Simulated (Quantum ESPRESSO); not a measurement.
# ErH2: parallel and opposed starts

Aim: find out which collinear order of ErH2 costs least.

Calculated with Quantum ESPRESSO 7.5; PBE with U = 7.5 eV on Er f (atomic projectors); plane waves with SSSP 1.3 efficiency PBE potentials, no spin-orbit coupling.

## 1. Starting point

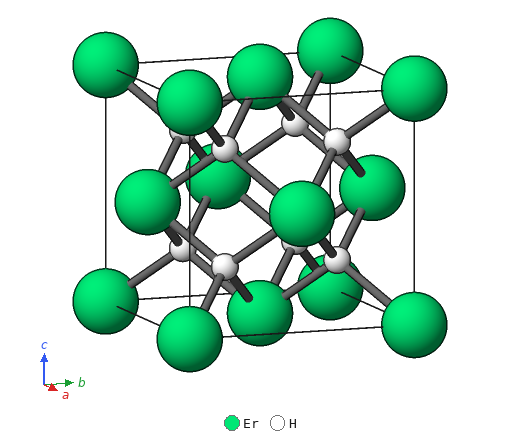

Start, viewed slightly off an axis; erbium green, hydrogen white. This picture shows the conventional cell, with its axes. Some periodic images of atoms are drawn too.

Structure file:

```cif
data_structure
_symmetry_space_group_name_H-M 'Fm-3m'
_symmetry_Int_Tables_number 225
_cell_length_a 5.1230
_cell_length_b 5.1230
_cell_length_c 5.1230
_cell_angle_alpha 90.000
_cell_angle_beta 90.000
_cell_angle_gamma 90.000
_cell_volume 134.45
loop_
_atom_site_label
_atom_site_type_symbol
_atom_site_symmetry_multiplicity
_atom_site_Wyckoff_symbol
_atom_site_fract_x
_atom_site_fract_y
_atom_site_fract_z
_atom_site_occupancy
Er1 Er 4 a 0.00000 0.00000 0.00000 1
H1 H 8 c 0.25000 0.75000 0.75000 1
```

The cell comes from the Crystallography Open Database.

## 2. Run 1, typed as ferro +

The signs are those of the starting moments on the seeded atoms, the atoms that are given a moment.

The input, pw.in:

```
&CONTROL
  calculation = 'scf'
  prefix = 'pwscf'
  outdir = './tmp'
  pseudo_dir = './pseudo'
  disk_io = 'nowf'
/
&SYSTEM
  ibrav = 0
  nat = 3
  ntyp = 2
  ecutwfc = 60
  ecutrho = 480
  nbnd = 21
  occupations = 'smearing'
  smearing = 'fd'
  degauss = 0.00367493
  nspin = 2
  starting_magnetization(1) = 0.1364
  starting_magnetization(2) = 0
/
&ELECTRONS
  conv_thr = 6d-09
  electron_maxstep = 150
  mixing_beta = 0.3
/
ATOMIC_SPECIES
Er    167.2590 Er.paw.z_22.atompaw.wentzcovitch.v1.2.upf
H       1.0080 H.pbe-rrkjus_psl.1.0.0.UPF
CELL_PARAMETERS angstrom
   0.0000000000    2.5615000000    2.5615000000
   2.5615000000    0.0000000000    2.5615000000
   2.5615000000    2.5615000000    0.0000000000
ATOMIC_POSITIONS crystal
Er      0.0000000000    0.0000000000    0.0000000000
H       0.2500000000    0.2500000000    0.2500000000
H       0.7500000000    0.7500000000    0.7500000000
K_POINTS automatic
10 10 10 0 0 0
HUBBARD {atomic}
U Er-4f 7.5000
```

The run is started by

```
OMP_NUM_THREADS=1 mpirun -n 2 pw.x -nk 2 -in pw.in > pw.out
```

The program printed:

```text
Program PWSCF v.7.5 starts

     file Er.paw.z_22.atompaw.wentzcovitch.v1.2.upf: wavefunction(s)  6S 0P 5D 0D 4F 0F renormalized
     Message from routine setup:
     using ibrav=0 with symmetry is DISCOURAGED, use correct ibrav instead

     K-points division:     npool     =       2
     Subspace diagonalization in iterative solution of the eigenvalue problem:

     G-vector sticks info
     --------------------
     sticks:   dense  smooth     PW     G-vecs:    dense   smooth      PW
     Sum        1555     769    241                40341    14211    2421

     Using Slab Decomposition

     bravais-lattice index     =            0
     lattice parameter (alat)  =       6.8455  a.u.
     unit-cell volume          =     226.8348 (a.u.)^3
     number of atoms/cell      =            3
     number of atomic types    =            2
     number of electrons       =        24.00
     number of Kohn-Sham states=           21
     kinetic-energy cutoff     =      60.0000  Ry
     charge density cutoff     =     480.0000  Ry
     scf convergence threshold =      6.0E-09
     mixing beta               =       0.3000
     number of iterations used =            8  plain     mixing
     Exchange-correlation= PBE
                           (   1   4   3   4   0   0   0)
     Hubbard projectors: atomic
     Hubbard parameters of DFT+U (Dudarev formulation) in eV:
     U(Er-4f) =  7.5000

     Internal variables: lda_plus_u =T, lda_plus_u_kind = 0

     Internal variables: orbital_resolved =F, hub_pot_fix =F, apply_U = F

     celldm(1)=   6.845548  celldm(2)=   0.000000  celldm(3)=   0.000000
     celldm(4)=   0.000000  celldm(5)=   0.000000  celldm(6)=   0.000000

     crystal axes: (cart. coord. in units of alat)
               a(1) = (   0.000000   0.707107   0.707107 )
               a(2) = (   0.707107   0.000000   0.707107 )
               a(3) = (   0.707107   0.707107   0.000000 )

     reciprocal axes: (cart. coord. in units 2 pi/alat)
               b(1) = ( -0.707107  0.707107  0.707107 )
               b(2) = (  0.707107 -0.707107  0.707107 )
               b(3) = (  0.707107  0.707107 -0.707107 )

     PseudoPot. # 1 for Er read from file:
     Er.paw.z_22.atompaw.wentzcovitch.v1.2.upf
     Pseudo is Projector augmented-wave + core cor, Zval = 22.0
     Generated using ATOMPAW code
     Shape of augmentation charge: BESSEL
     Using radial grid of 1114 points,  8 beta functions with:
                l(1) =   0
                l(2) =   0
                l(3) =   1
                l(4) =   1
                l(5) =   2
                l(6) =   2
                l(7) =   3
                l(8) =   3
     Q(r) pseudized with 0 coefficients

     PseudoPot. # 2 for H  read from file:
     H.pbe-rrkjus_psl.1.0.0.UPF
     Pseudo is Ultrasoft, Zval =  1.0
     Generated using "atomic" code by A. Dal Corso  v.5.1
     Using radial grid of  929 points,  2 beta functions with:
                l(1) =   0
                l(2) =   0
     Q(r) pseudized with 0 coefficients

     atomic species   valence    mass     pseudopotential
     Er               22.00   167.25900     Er( 1.00)
     H                 1.00     1.00800     H ( 1.00)

     Starting magnetic structure
     atomic species   magnetization
     Er              0.136
     H               0.000

     48 Sym. Ops., with inversion, found

   Cartesian axes

     site n.     atom                  positions (alat units)
         1        Er     tau(   1) = (   0.0000000   0.0000000   0.0000000  )
         2        H      tau(   2) = (   0.3535534   0.3535534   0.3535534  )
         3        H      tau(   3) = (   1.0606602   1.0606602   1.0606602  )

     number of k points=    47  Fermi-Dirac smearing, width (Ry)=  0.0037
                       cart. coord. in units 2pi/alat
        k(    1) = (   0.0000000   0.0000000   0.0000000), wk =   0.0010000
        k(    2) = (   0.0707107   0.0707107  -0.0707107), wk =   0.0080000
        k(    3) = (   0.1414214   0.1414214  -0.1414214), wk =   0.0080000
        k(    4) = (   0.2121320   0.2121320  -0.2121320), wk =   0.0080000
        k(    5) = (   0.2828427   0.2828427  -0.2828427), wk =   0.0080000
        [... 42 further k-points ...]

     Dense  grid:    40341 G-vectors     FFT dimensions: (  48,  48,  48)

     Smooth grid:    14211 G-vectors     FFT dimensions: (  36,  36,  36)

     Generating pointlists ...
     new r_m :   0.2526 (alat units)  1.7292 (a.u.) for type    1
     new r_m :   0.2526 (alat units)  1.7292 (a.u.) for type    2

     Initial potential from superposition of free atoms

     starting charge      23.9958, renormalised to      24.0000

     STARTING HUBBARD OCCUPATIONS:

     =================== HUBBARD OCCUPATIONS ===================
     ------------------------ ATOM    1 ------------------------
     Tr[ns(  1)] (up, down, total) =   7.00000  4.00000 11.00000
     Atomic magnetic moment for atom   1 =   3.00000
     [... lines left out ...]
     Number of occupied Hubbard levels =   11.0000

     Atomic wfc used for Hubbard projectors are NOT orthogonalized

     Starting wfcs are   34 randomized atomic wfcs
     Checking if some PAW data can be deallocated...

     Self-consistent Calculation

     iteration #  1     ecut=    60.00 Ry     beta= 0.30
     Davidson diagonalization with overlap
     ethr =  1.00E-02,  avg # of iterations =  6.0

     =================== HUBBARD OCCUPATIONS ===================
     ------------------------ ATOM    1 ------------------------
     Tr[ns(  1)] (up, down, total) =   6.99813  5.10512 12.10325
     Atomic magnetic moment for atom   1 =   1.89300
     [... lines left out ...]
     Number of occupied Hubbard levels =   12.1033

     total energy              =    -887.78537147 Ry
     estimated scf accuracy    <       0.43799358 Ry

     total magnetization       =     1.98 Bohr mag/cell
     absolute magnetization    =     1.98 Bohr mag/cell

     iteration #  2     ecut=    60.00 Ry     beta= 0.30
     Davidson diagonalization with overlap
     ethr =  1.82E-03,  avg # of iterations =  2.0

     total energy              =    -887.89249394 Ry
     estimated scf accuracy    <       0.85501694 Ry

     total magnetization       =     3.22 Bohr mag/cell
     absolute magnetization    =     3.26 Bohr mag/cell

     iteration #  3     ecut=    60.00 Ry     beta= 0.30
     Davidson diagonalization with overlap
     ethr =  1.82E-03,  avg # of iterations =  1.0

     total energy              =    -888.04643217 Ry
     estimated scf accuracy    <       0.16280335 Ry

     total magnetization       =     2.06 Bohr mag/cell
     absolute magnetization    =     2.12 Bohr mag/cell

     [... further iterations left out ...]

     iteration # 16     ecut=    60.00 Ry     beta= 0.30
     Davidson diagonalization with overlap
     ethr =  1.55E-09,  avg # of iterations =  1.2

     total energy              =    -888.16225344 Ry
     estimated scf accuracy    <       0.00000017 Ry

     total magnetization       =     2.58 Bohr mag/cell
     absolute magnetization    =     2.76 Bohr mag/cell

     iteration # 17     ecut=    60.00 Ry     beta= 0.30
     Davidson diagonalization with overlap
     ethr =  7.17E-10,  avg # of iterations =  2.1

     total energy              =    -888.16225348 Ry
     estimated scf accuracy    <       0.00000011 Ry

     total magnetization       =     2.58 Bohr mag/cell
     absolute magnetization    =     2.76 Bohr mag/cell

     iteration # 18     ecut=    60.00 Ry     beta= 0.30
     Davidson diagonalization with overlap
     ethr =  4.74E-10,  avg # of iterations =  1.5

     total energy              =    -888.16225349 Ry
     estimated scf accuracy    <          8.4E-09 Ry

     total magnetization       =     2.58 Bohr mag/cell
     absolute magnetization    =     2.76 Bohr mag/cell

     iteration # 19     ecut=    60.00 Ry     beta= 0.30
     Davidson diagonalization with overlap
     ethr =  3.48E-11,  avg # of iterations =  1.8

     Magnetic moment per site  (integrated on atomic sphere of radius R)
     atom   1 (R=0.253)  charge= 18.0155  magn=  2.6472
     atom   2 (R=0.253)  charge=  1.3591  magn= -0.0061
     atom   3 (R=0.253)  charge=  1.3591  magn= -0.0061

     End of self-consistent calculation

     =================== HUBBARD OCCUPATIONS ===================
     ------------------------ ATOM    1 ------------------------
     Tr[ns(  1)] (up, down, total) =   6.99762  4.35403 11.35165
     Atomic magnetic moment for atom   1 =   2.64359
     [... lines left out ...]
     Number of occupied Hubbard levels =   11.3517

     [... lines left out ...]
     the Fermi energy is    12.4700 ev

!    total energy              =    -888.16225348 Ry
     estimated scf accuracy    <          3.6E-09 Ry
     smearing contrib. (-TS)   =      -0.00514896 Ry
     internal energy E=F+TS    =    -888.15710452 Ry

     The total energy is F=E-TS. E is the sum of the following terms:
     one-electron contribution =    -256.04530281 Ry
     hartree contribution      =     127.98489837 Ry
     xc contribution           =     -34.57032887 Ry
     ewald contribution        =    -237.67967046 Ry
     Hubbard energy            =       0.20955122 Ry
     one-center paw contrib.   =    -488.05625196 Ry

     total magnetization       =     2.58 Bohr mag/cell
     absolute magnetization    =     2.76 Bohr mag/cell

     convergence has been achieved in  19 iterations

=------------------------------------------------------------------------------=
   JOB DONE.
=------------------------------------------------------------------------------=
```

Wall time 1.7 min (2 MPI ranks of Arm Neoverse V1, shared host); peak memory 0.58 GiB; 3.4 min of CPU time.

Spin moment in the atom's sphere by atom:

```csv
atom,spin moment in the atom's sphere (μB)
Er1,2.65
H2,-0.01
H3,-0.01
```

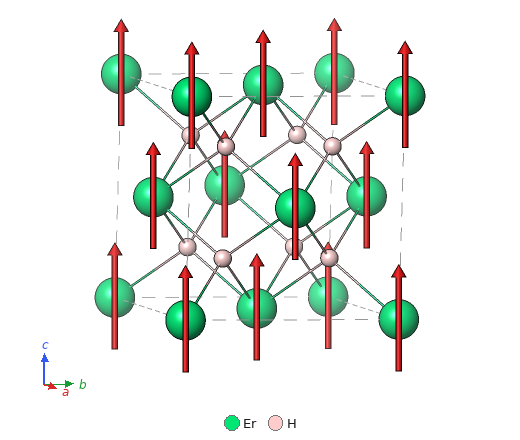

Spin moment in the atom's sphere as arrows, the longest 2.65 μB. Up and down stand for the sign. Arrows give size and sign along the axis of quantisation, drawn up and down the page. Some periodic images of atoms are drawn too.

Read from the output:

```
smearing term TS       : 0.07006 eV
magnetization          : 2.581 μB
absolute magnetization : 2.764 μB
final state            : ferromagnetic
```

[end of part 1 of 2]

[Logs and program files are shortened in this print: banners, set-up blocks, solver, clock and traceback lines can be left out without a mark of their own.]

[Logs are printed without paths, hosts, clocks, repeated set-up lines and the standing remarks that a program may print on its own settings, such as how far it seeks lower states.]

[Hosts, paths, dates, database ids (printed as entryN), source tags and the programs' standing remarks are cut or masked in the printed files.]

[Where a cell is said to come from a database of computed structures, the database is the Materials Project.]
